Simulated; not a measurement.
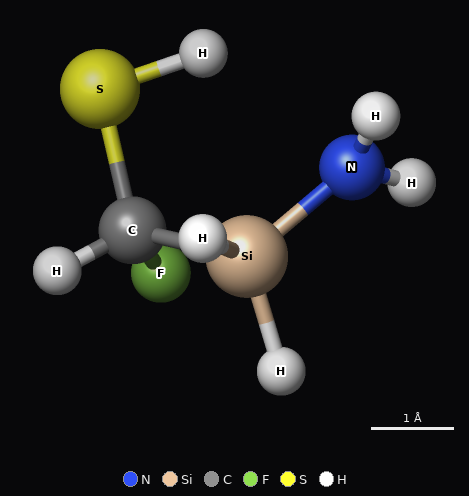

*The starting structure (ball-and-stick view, seen at a tilt).*

## Molecular dynamics, with input and output: CH$_{6}$FNSSi (part 1 of 2)

System: CH$_{6}$FNSSi, SMILES N[SiH2]C(F)S.
Method: RKS r2SCAN/6-31G*.

The geometry comes from this level: PBE0-D4/def2-TZVP.

### Input file
```yaml
crystal:
  periodic: [false, false, false]
  atoms:
    - {symbol: N, position_ang: [0.248925, 1.410973, 0.740389]}
    - {symbol: Si, position_ang: [-0.849920, 0.190936, 0.249423]}
    - {symbol: C, position_ang: [0.079445, -1.305635, -0.467693]}
    - {symbol: F, position_ang: [0.625046, -2.058977, 0.574792]}
    - {symbol: S, position_ang: [1.320544, -0.795551, -1.645487]}
    - {symbol: H, position_ang: [0.667675, 1.414583, 1.654877]}
    - {symbol: H, position_ang: [0.222503, 2.329452, 0.333115]}
    - {symbol: H, position_ang: [-1.711439, 0.743002, -0.824950]}
    - {symbol: H, position_ang: [-1.660256, -0.315302, 1.388797]}
    - {symbol: H, position_ang: [-0.596961, -1.965228, -1.021607]}
    - {symbol: H, position_ang: [1.719839, 0.294746, -0.961255]}
basis:
  gaussian: {orbitals: "6-31G*"}
hamiltonian: {xc: {name: r2SCAN}}
md: {timestep: 1 fs, n_steps: 30, ensemble: nve, temperature: 300, initial_velocities: maxwell_boltzmann, seed: 191}
```

Run on 4 threads of Intel Xeon, 15 GiB of memory available, shared host.

Run as:
```bash
dft run in.yaml --threads 4 --pin off --events-out ev --progress --plain --max-ram 10444MiB
```

### The program's output
```
Functional definition: r2SCAN
  name "r2SCAN"
  cite "Furness, Kaplan, Ning, Perdew & Sun, J. Phys. Chem. Lett. 11, 8208 (2020) doi:10.1021/acs.jpclett.0c02405"
  cite "Furness, Kaplan, Ning, Perdew & Sun, J. Phys. Chem. Lett. 11, 9248 (2020) doi:10.1021/acs.jpclett.0c03077"
  parent r2scan
  parameter k0 = 0.174
  parameter k1 = 0.065
  parameter a1 = 4.9479
  exchange = r2scan_x(k0 = k0, k1 = k1, a1 = a1)
  correlation = r2scan_c
1159 factors; their error is unknown
mean field evaluation 1: about -24042.7786 eV, gradient 5.9e1 eV
mean field evaluation 2: about -24028.7883 eV, gradient 9.3e1 eV
mean field evaluation 4: about -24049.5868 eV, gradient 4.9e0 eV
mean field evaluation 8: about -24049.6479 eV, gradient 1.4e-1 eV
mean field evaluation 16: about -24049.5651 eV, gradient 2.2e-4 eV
mean field -24049.56513492 eV, -883.8052173275 hartree, gradient 1.3e-5 eV, S^2 0.000000; 0 other end points of the search recorded, 0 dependent functions left out
the calculation of the forces begins
reference -24049.56514427 eV, -883.8052176711 hartree; 29, 29 occupied and 66, 66 virtual orbitals, 1159 factors
md step     0: t =     0.00 fs  T =   300.0 K  F+E_penalty+E_count = -24049.56513492 eV  E_kin = 0.349002 eV  conserved = -24049.21613292 eV  (28 SCF iters)
these checks for a lower state are left out or cut short: starts, cluster_reference, orbital_swaps, neighbouring_geometries, increment
1159 factors; their error is unknown
mean field -24049.49985028 eV, -883.8028181613 hartree, gradient 9.7e-6 eV, S^2 0.000000; 0 other end points of the search recorded, 0 dependent functions left out
the calculation of the forces begins
reference -24049.49985961 eV, -883.8028185042 hartree; 29, 29 occupied and 66, 66 virtual orbitals, 1159 factors
md step     1: t =     1.00 fs  T =   249.3 K  F+E_penalty+E_count = -24049.49985028 eV  E_kin = 0.290057 eV  conserved = -24049.20979348 eV  (29 SCF iters)
[... from here on the SCF iterations and repeated set-up lines of each step are left out, up to the last step ...]
md step     2: t =     2.00 fs  T =   199.2 K  F+E_penalty+E_count = -24049.43543855 eV  E_kin = 0.231779 eV  conserved = -24049.20365908 eV  (30 SCF iters)
md step     3: t =     3.00 fs  T =   208.5 K  F+E_penalty+E_count = -24049.45289320 eV  E_kin = 0.242513 eV  conserved = -24049.21038050 eV  (31 SCF iters)
md step     4: t =     4.00 fs  T =   215.0 K  F+E_penalty+E_count = -24049.46510478 eV  E_kin = 0.250175 eV  conserved = -24049.21493016 eV  (29 SCF iters)
md step     5: t =     5.00 fs  T =   165.9 K  F+E_penalty+E_count = -24049.40353653 eV  E_kin = 0.192976 eV  conserved = -24049.21056045 eV  (29 SCF iters)
md step     6: t =     6.00 fs  T =   103.3 K  F+E_penalty+E_count = -24049.32569944 eV  E_kin = 0.120198 eV  conserved = -24049.20550173 eV  (29 SCF iters)
md step     7: t =     7.00 fs  T =    87.2 K  F+E_penalty+E_count = -24049.30689615 eV  E_kin = 0.101472 eV  conserved = -24049.20542405 eV  (29 SCF iters)
md step     8: t =     8.00 fs  T =   118.4 K  F+E_penalty+E_count = -24049.34814093 eV  E_kin = 0.137753 eV  conserved = -24049.21038753 eV  (30 SCF iters)
md step     9: t =     9.00 fs  T =   138.7 K  F+E_penalty+E_count = -24049.37590941 eV  E_kin = 0.161410 eV  conserved = -24049.21449909 eV  (30 SCF iters)
md step    10: t =    10.00 fs  T =   109.7 K  F+E_penalty+E_count = -24049.33716637 eV  E_kin = 0.127575 eV  conserved = -24049.20959161 eV  (30 SCF iters)
md step    11: t =    11.00 fs  T =    86.8 K  F+E_penalty+E_count = -24049.30454945 eV  E_kin = 0.101018 eV  conserved = -24049.20353128 eV  (29 SCF iters)
md step    12: t =    12.00 fs  T =   126.8 K  F+E_penalty+E_count = -24049.35710624 eV  E_kin = 0.147529 eV  conserved = -24049.20957727 eV  (30 SCF iters)
md step    13: t =    13.00 fs  T =   173.3 K  F+E_penalty+E_count = -24049.41603353 eV  E_kin = 0.201618 eV  conserved = -24049.21441521 eV  (31 SCF iters)
md step    14: t =    14.00 fs  T =   169.9 K  F+E_penalty+E_count = -24049.40845133 eV  E_kin = 0.197642 eV  conserved = -24049.21080926 eV  (32 SCF iters)
md step    15: t =    15.00 fs  T =   148.9 K  F+E_penalty+E_count = -24049.37957841 eV  E_kin = 0.173171 eV  conserved = -24049.20640732 eV  (29 SCF iters)
md step    16: t =    16.00 fs  T =   162.0 K  F+E_penalty+E_count = -24049.39471556 eV  E_kin = 0.188433 eV  conserved = -24049.20628292 eV  (30 SCF iters)
md step    17: t =    17.00 fs  T =   210.8 K  F+E_penalty+E_count = -24049.45578664 eV  E_kin = 0.245231 eV  conserved = -24049.21055527 eV  (30 SCF iters)
md step    18: t =    18.00 fs  T =   244.4 K  F+E_penalty+E_count = -24049.49889062 eV  E_kin = 0.284295 eV  conserved = -24049.21459606 eV  (30 SCF iters)
md step    19: t =    19.00 fs  T =   223.7 K  F+E_penalty+E_count = -24049.47108183 eV  E_kin = 0.260296 eV  conserved = -24049.21078547 eV  (30 SCF iters)
md step    20: t =    20.00 fs  T =   195.2 K  F+E_penalty+E_count = -24049.43142107 eV  E_kin = 0.227074 eV  conserved = -24049.20434731 eV  (31 SCF iters)
md step    21: t =    21.00 fs  T =   219.1 K  F+E_penalty+E_count = -24049.46429335 eV  E_kin = 0.254851 eV  conserved = -24049.20944231 eV  (32 SCF iters)
md step    22: t =    22.00 fs  T =   247.1 K  F+E_penalty+E_count = -24049.50274682 eV  E_kin = 0.287487 eV  conserved = -24049.21525981 eV  (31 SCF iters)
md step    23: t =    23.00 fs  T =   215.3 K  F+E_penalty+E_count = -24049.46231038 eV  E_kin = 0.250483 eV  conserved = -24049.21182689 eV  (31 SCF iters)
md step    24: t =    24.00 fs  T =   153.6 K  F+E_penalty+E_count = -24049.38501883 eV  E_kin = 0.178712 eV  conserved = -24049.20630641 eV  (31 SCF iters)
md step    25: t =    25.00 fs  T =   126.0 K  F+E_penalty+E_count = -24049.35175360 eV  E_kin = 0.146585 eV  conserved = -24049.20516826 eV  (32 SCF iters)
md step    26: t =    26.00 fs  T =   147.3 K  F+E_penalty+E_count = -24049.38040549 eV  E_kin = 0.171370 eV  conserved = -24049.20903504 eV  (32 SCF iters)
md step    27: t =    27.00 fs  T =   171.0 K  F+E_penalty+E_count = -24049.41280703 eV  E_kin = 0.198877 eV  conserved = -24049.21392999 eV  (31 SCF iters)
md step    28: t =    28.00 fs  T =   145.5 K  F+E_penalty+E_count = -24049.38145852 eV  E_kin = 0.169266 eV  conserved = -24049.21219220 eV  (30 SCF iters)
md step    29: t =    29.00 fs  T =    98.0 K  F+E_penalty+E_count = -24049.31866698 eV  E_kin = 0.114043 eV  conserved = -24049.20462349 eV  (31 SCF iters)
these checks for a lower state are left out or cut short: starts, cluster_reference, orbital_swaps, neighbouring_geometries, increment
1159 factors; their error is unknown
mean field -24049.32722448 eV, -883.7964742802 hartree, gradient 1.2e-5 eV, S^2 0.000000; 0 other end points of the search recorded, 0 dependent functions left out
the calculation of the forces begins
reference -24049.32723383 eV, -883.7964746238 hartree; 29, 29 occupied and 66, 66 virtual orbitals, 1159 factors
1159 factors; their error is unknown
mean field evaluation 256: about -24049.3928 eV, gradient 2.8e0 eV
mean field -24049.32722448 eV, -883.7964742802 hartree, gradient 1.9e-5 eV, S^2 0.000000; 1 other end points of the search recorded, 0 dependent functions left out
the calculation of the forces begins
reference -24049.32723383 eV, -883.7964746238 hartree; 29, 29 occupied and 66, 66 virtual orbitals, 1159 factors
md step    30: t =    30.00 fs  T =   103.8 K  F+E_penalty+E_count = -24049.32722448 eV  E_kin = 0.120737 eV  conserved = -24049.20648702 eV  (30 SCF iters)
```

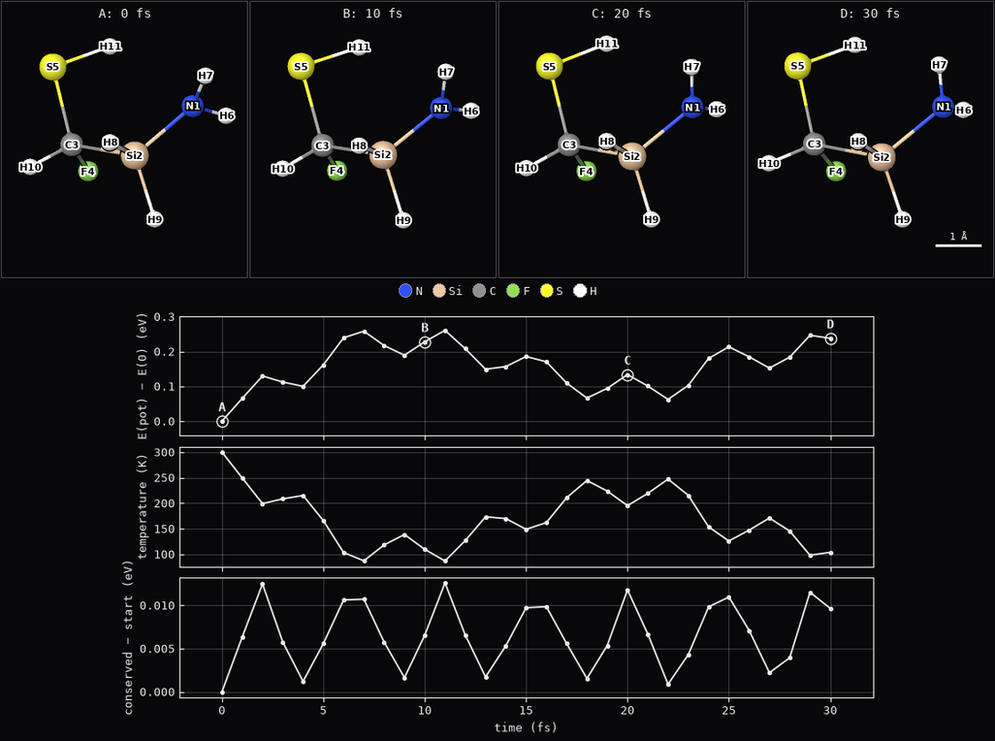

*Frames of the molecular dynamics (ball-and-stick, seen at a tilt) above the curves, on which the letters mark them.*

The trajectory kept here has 31 frames over 30 fs. The temperature starts at 300 K, ranges from 87 to 300 K and averages 176 K over the second half. The potential energy ends 0.238 eV above its first value. The conserved quantity stays within 0.013 eV. After an unweighted best fit of the last frame on the first, the root-mean-square displacement is 0.17 Å, and H7 has moved furthest (0.38 Å).

```
Total energy: -24049.32723383 eV, -883.7964746238 hartree
Atom 0 at     0.211831     1.486970     0.806355 Å, force    -2.399023    -1.835344     0.010092 eV/Å
Atom 1 at    -0.887716     0.189619     0.277810 Å, force     1.387408     0.144245    -0.733482 eV/Å
Atom 2 at     0.083263    -1.355876    -0.533708 Å, force    -0.826869     0.531049     0.597456 eV/Å
Atom 3 at     0.619014    -2.027067     0.597866 Å, force    -0.006146    -0.070952    -0.449940 eV/Å
Atom 4 at     1.344283    -0.809038    -1.675605 Å, force     0.504636     0.024553    -0.297463 eV/Å
Atom 5 at     0.860080     1.250215     1.504078 Å, force     1.016972    -0.358776     1.339731 eV/Å
Atom 6 at     0.649339     2.048022     0.140632 Å, force     0.688407     1.192042    -1.494278 eV/Å
Atom 7 at    -1.704443     0.793475    -0.806150 Å, force    -0.212475    -0.024264     0.124508 eV/Å
Atom 8 at    -1.598504    -0.343163     1.450740 Å, force    -0.189384     0.033539     0.156361 eV/Å
Atom 9 at    -0.499995    -2.078163    -1.161947 Å, force     0.128415     0.397414     0.689272 eV/Å
Atom 10 at     1.816577     0.237697    -0.956309 Å, force    -0.091940    -0.033507     0.057743 eV/Å
Dipole moment:    -0.023041     0.288852     0.031629 e Å
```

### Trajectory as extended XYZ (Å, eV, eV/Å), 31 frames, from step=0 to step=30
```
11
Properties=species:S:1:pos:R:3:forces:R:3 step=0 time_fs=0.0 energy=-24049.56514 temperature=300.0
N     0.2489    1.4110    0.7404    0.1382   0.0083  -0.0827
Si   -0.8499    0.1909    0.2494   -0.2310  -0.2031   0.0229
C     0.0794   -1.3056   -0.4677   -0.3788   0.0193   0.0074
F     0.6250   -2.0590    0.5748    0.1678  -0.1338   0.3365
S     1.3205   -0.7956   -1.6455    0.3201  -0.0219  -0.4615
H     0.6677    1.4146    1.6549    0.0973   0.0106   0.2382
H     0.2225    2.3295    0.3331    0.0023   0.2391  -0.0886
H    -1.7114    0.7430   -0.8249   -0.0462   0.0562  -0.0383
H    -1.6603   -0.3153    1.3888   -0.0446  -0.0248   0.0477
H    -0.5970   -1.9652   -1.0216   -0.0885  -0.0888  -0.1038
H     1.7198    0.2947   -0.9613    0.0634   0.1388   0.1221
11
Properties=species:S:1:pos:R:3:forces:R:3 step=1 time_fs=1.0 energy=-24049.49985 temperature=249.3
N     0.2423    1.4067    0.7419   -0.2160  -1.0363  -0.4410
Si   -0.8465    0.1903    0.2495   -0.3668  -0.1323  -0.1397
C     0.0772   -1.3016   -0.4616   -0.1127   0.2442  -0.0393
F     0.6243   -2.0565    0.5729    0.1726  -0.2143   0.4041
S     1.3220   -0.7962   -1.6465    0.1992  -0.0928  -0.4185
H     0.6742    1.4213    1.6233    0.6145  -0.0965   1.3634
H     0.2406    2.2932    0.3334   -0.0346   1.5900  -0.8138
H    -1.7241    0.7398   -0.8188    0.0368   0.0369  -0.0154
H    -1.6596   -0.3057    1.3756   -0.1448  -0.1238   0.2343
H    -0.6072   -1.9378   -1.0117   -0.2753  -0.3938  -0.2785
H     1.7102    0.2922   -0.9600    0.1270   0.2187   0.1444
11
Properties=species:S:1:pos:R:3:forces:R:3 step=2 time_fs=2.0 energy=-24049.43544 temperature=199.2
N     0.2355    1.4018    0.7430   -0.3126  -1.2808  -0.4766
Si   -0.8433    0.1896    0.2495   -0.5457  -0.0841  -0.2696
C     0.0748   -1.2974   -0.4556    0.0623   0.3406  -0.1654
F     0.6237   -2.0541    0.5712    0.1705  -0.2864   0.4595
S     1.3235   -0.7968   -1.6476    0.0987  -0.1063  -0.3389
H     0.6867    1.4271    1.6047    0.8419  -0.1750   1.8101
H     0.2584    2.2721    0.3258   -0.0196   2.1277  -1.1763
H    -1.7365    0.7370   -0.8127    0.1190   0.0154   0.0056
H    -1.6604   -0.2973    1.3647   -0.2235  -0.2075   0.3843
H    -0.6200   -1.9142   -1.0044   -0.3568  -0.5826  -0.3637
H     1.7018    0.2918   -0.9574    0.1658   0.2391   0.1311
11
Properties=species:S:1:pos:R:3:forces:R:3 step=3 time_fs=3.0 energy=-24049.45289 temperature=208.5
N     0.2285    1.3959    0.7439    0.1700  -0.2246  -0.1573
Si   -0.8402    0.1889    0.2494   -0.7866  -0.0846  -0.3341
C     0.0725   -1.2930   -0.4498    0.0828   0.2578  -0.4074
F     0.6232   -2.0518    0.5698    0.1633  -0.3456   0.5014
S     1.3250   -0.7975   -1.6488    0.0216  -0.0577  -0.2229
H     0.7072    1.4312    1.6034    0.5403  -0.2379   1.2437
H     0.2760    2.2714    0.3070   -0.0308   1.3702  -0.8682
H    -1.7476    0.7344   -0.8066    0.1901  -0.0036   0.0161
H    -1.6633   -0.2909    1.3575   -0.2567  -0.2622   0.4650
H    -0.6363   -1.8961   -1.0006   -0.2720  -0.6066  -0.3165
H     1.6950    0.2937   -0.9535    0.1779   0.1949   0.0804
11
Properties=species:S:1:pos:R:3:forces:R:3 step=4 time_fs=4.0 energy=-24049.46510 temperature=215.0
N     0.2216    1.3900    0.7446    1.0582   1.4410   0.3011
Si   -0.8374    0.1881    0.2492   -1.0816  -0.1351  -0.3112
C     0.0703   -1.2883   -0.4442   -0.0316   0.0232  -0.7383
F     0.6227   -2.0497    0.5686    0.1519  -0.3882   0.5291
S     1.3265   -0.7982   -1.6501   -0.0360   0.0386  -0.0819
H     0.7328    1.4330    1.6141   -0.0880  -0.2924   0.1570
H     0.2933    2.2838    0.2799   -0.1132  -0.0003  -0.1695
H    -1.7570    0.7317   -0.8004    0.2424  -0.0157   0.0116
H    -1.6686   -0.2870    1.3547   -0.2293  -0.2785   0.4592
H    -0.6552   -1.8839   -0.9998   -0.0417  -0.4924  -0.1585
H     1.6899    0.2975   -0.9489    0.1689   0.0999   0.0014
11
Properties=species:S:1:pos:R:3:forces:R:3 step=5 time_fs=5.0 energy=-24049.40354 temperature=165.9
N     0.2154    1.3850    0.7456    1.9009   2.8000   0.6632
Si   -0.8350    0.1873    0.2489   -1.3945  -0.2114  -0.1950
C     0.0681   -1.2836   -0.4392   -0.1958  -0.2839  -1.0840
F     0.6223   -2.0478    0.5676    0.1368  -0.4121   0.5429
S     1.3281   -0.7989   -1.6514   -0.0821   0.1559   0.0651
H     0.7576    1.4320    1.6262   -0.6692  -0.3241  -0.7779
H     0.3095    2.2962    0.2511   -0.2207  -1.1150   0.4714
H    -1.7641    0.7289   -0.7940    0.2715  -0.0175  -0.0094
H    -1.6762   -0.2858    1.3563   -0.1428  -0.2566   0.3719
H    -0.6744   -1.8763   -1.0005    0.2476  -0.3162   0.0408
H     1.6864    0.3022   -0.9442    0.1484  -0.0192  -0.0888
11
Properties=species:S:1:pos:R:3:forces:R:3 step=6 time_fs=6.0 energy=-24049.32570 temperature=103.3
N     0.2105    1.3819    0.7470    2.3964   3.4819   0.8150
Si   -0.8330    0.1865    0.2485   -1.6754  -0.2775   0.0023
C     0.0657   -1.2791   -0.4351   -0.3188  -0.5831  -1.3709
F     0.6220   -2.0461    0.5670    0.1186  -0.4169   0.5439
S     1.3296   -0.7996   -1.6526   -0.1252   0.2646   0.1973
H     0.7761    1.4279    1.6310   -0.9896  -0.3209  -1.2511
H     0.3236    2.2979    0.2269   -0.2943  -1.6481   0.8437
H    -1.7685    0.7259   -0.7878    0.2756  -0.0077  -0.0458
H    -1.6851   -0.2870    1.3615   -0.0153  -0.2058   0.2277
H    -0.6913   -1.8718   -1.0009    0.5013  -0.1541   0.2091
H     1.6844    0.3067   -0.9404    0.1267  -0.1324  -0.1712
11
Properties=species:S:1:pos:R:3:forces:R:3 step=7 time_fs=7.0 energy=-24049.30690 temperature=87.2
N     0.2073    1.3812    0.7490    2.4256   3.4527   0.7418
Si   -0.8317    0.1855    0.2481   -1.8794  -0.3018   0.2543
C     0.0630   -1.2751   -0.4322   -0.3430  -0.8212  -1.5534
F     0.6218   -2.0447    0.5666    0.0982  -0.4044   0.5348
S     1.3310   -0.8001   -1.6539   -0.1714   0.3397   0.2975
H     0.7850    1.4208    1.6237   -0.9823  -0.2828  -1.2087
H     0.3349    2.2839    0.2107   -0.2985  -1.5865   0.8971
H    -1.7703    0.7228   -0.7819    0.2561   0.0128  -0.0945
H    -1.6941   -0.2902    1.3688    0.1262  -0.1400   0.0608
H    -0.7034   -1.8688   -0.9992    0.6566  -0.0540   0.2998
H     1.6835    0.3099   -0.9383    0.1117  -0.2145  -0.2296
11
Properties=species:S:1:pos:R:3:forces:R:3 step=8 time_fs=8.0 energy=-24049.34814 temperature=118.4
N     0.2058    1.3829    0.7514    1.9419   2.7423   0.4830
Si   -0.8310    0.1844    0.2478   -1.9819  -0.2690   0.5262
C     0.0600   -1.2718   -0.4304   -0.2455  -0.9703  -1.6133
F     0.6216   -2.0434    0.5665    0.0771  -0.3771   0.5184
S     1.3324   -0.8006   -1.6550   -0.2239   0.3650   0.3544
H     0.7845    1.4109    1.6049   -0.6263  -0.2199  -0.6623
H     0.3433    2.2547    0.2032   -0.2067  -0.9530   0.6001
H    -1.7697    0.7198   -0.7770    0.2172   0.0412  -0.1503
H    -1.7020   -0.2947    1.3768    0.2556  -0.0730  -0.0966
H    -0.7093   -1.8662   -0.9947    0.6848  -0.0374   0.2937
H     1.6837    0.3111   -0.9383    0.1078  -0.2490  -0.2534
11
Properties=species:S:1:pos:R:3:forces:R:3 step=9 time_fs=9.0 energy=-24049.37591 temperature=138.7
N     0.2056    1.3865    0.7542    0.9820   1.4567   0.1439
Si   -0.8309    0.1833    0.2477   -1.9833  -0.1837   0.7791
C     0.0569   -1.2692   -0.4300   -0.0280  -1.0189  -1.5512
F     0.6214   -2.0423    0.5666    0.0570  -0.3381   0.4972
S     1.3338   -0.8009   -1.6560   -0.2833   0.3334   0.3633
H     0.7781    1.3990    1.5797    0.0407  -0.1527   0.2972
H     0.3498    2.2163    0.2013   -0.0019   0.1824  -0.0559
H    -1.7670    0.7173   -0.7735    0.1656   0.0732  -0.2057
H    -1.7074   -0.3000    1.3838    0.3527  -0.0154  -0.2199
H    -0.7085   -1.8641   -0.9874    0.5821  -0.1078   0.1900
H     1.6850    0.3099   -0.9408    0.1164  -0.2291  -0.2380
```

Run time: the run behind this (11 atoms in its input) took 28 s of wall time on 4 threads of Intel Xeon 6975P-C. The machine was shared, and the program was a development build.
